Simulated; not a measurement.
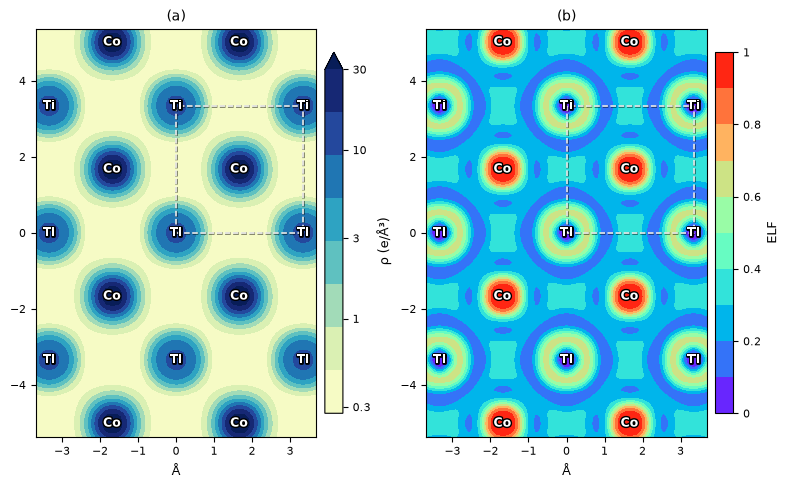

The picture shows: TiCo₃. (a) valence charge density (pseudo); (b) ELF on the (100) plane of the conventional cell.

Space group Pm-3m; computed pressure about 55 GPa in this cell; the program warned that a starting moment wasn't kept; spin-polarised, but the moments vanished.

Level of theory: DFT, PBEsol, PAW with the program's default frozen-core files, scalar-relativistic.

In a PAW calculation such maps are meaningful between the atoms, not at the nuclei.

```
CELL_PARAMETERS angstrom
3.34242 0.00000 0.00000
0.00000 3.34242 0.00000
0.00000 0.00000 3.34242
ATOMIC_POSITIONS crystal
Ti 0.00000 0.00000 0.00000
Co 0.00000 0.50000 0.50000
Co 0.50000 0.00000 0.50000
Co 0.50000 0.50000 0.00000
```

Q: Describe what can be read from this map.

A:
- The plane passes through Ti and Co nuclei.
- Ti–Co (2.36 Å): ρ at the midpoint is about 0.42 e/Å³; the ELF is about 0.20 at the midpoint: no shared electron pair shows on this line.
- Between the atoms the lowest density in this plane is 0.27 e/Å³.
- The features right at Ti and Co lie inside the PAW spheres, where the map follows smoothed inner orbitals and isn't to be read closely.

Timing: the run behind this (4 atoms in its input) took 9.8 s on 2 threads of Arm Neoverse V2, with a peak memory of 0.41 GiB. Command: `dft run input.yaml --threads 2 --pin off --max-ram 6144MiB --backend cpu --events-out ev --progress --plain --runs-dir out`. The host was shared, so the time is rough. The program was a development build.
